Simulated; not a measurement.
# Electron–phonon coupling of K on finer and finer meshes

K, cubic, space group Im3̄m (No. 229); a = 5.286 Å. Computed with PBE. λ is the coupling constant of electrons and phonons, and the mesh of the coupling is the one on which the scattering of electrons was summed.

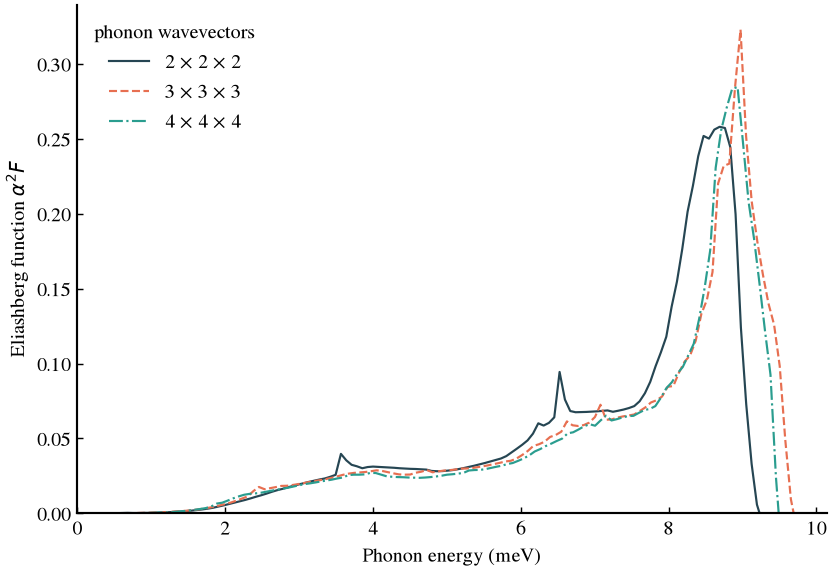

```
phonon wavevectors      k-points  mesh of the coupling      λ  resistivity at 300 K (μΩ cm)
         2 × 2 × 2     6 × 6 × 6             8 × 8 × 8  0.147                          6.89
         3 × 3 × 3     9 × 9 × 9          12 × 12 × 12  0.146                          7.21
         4 × 4 × 4  12 × 12 × 12          16 × 16 × 16  0.138                          6.99
```

From the coarsest to the finest set of meshes λ goes from 0.147 to 0.138; the last step changes it by 5.7 %. The meshes of electrons and phonons grow together, so the change belongs to both. Halving the mesh of the coupling within the last run changes λ by 3 %, so it is settled no better than that. How far the last value still is from that of endlessly fine meshes can't be read off these runs.

Measured cost of the runs behind these results (DFPT phonons and electron-phonon coupling, PBE, K, 1 atom, cutoff 420 eV), all on 4 threads of Arm Neoverse V2, shared host:

| k-mesh | q-mesh | dense mesh | wall time |
| --- | --- | --- | --- |
| 6×6×6 | 2×2×2 | 8×8×8 | 7.3 s |
| 9×9×9 | 3×3×3 | 12×12×12 | 67 s |
| 12×12×12 | 4×4×4 | 16×16×16 | 4 min |
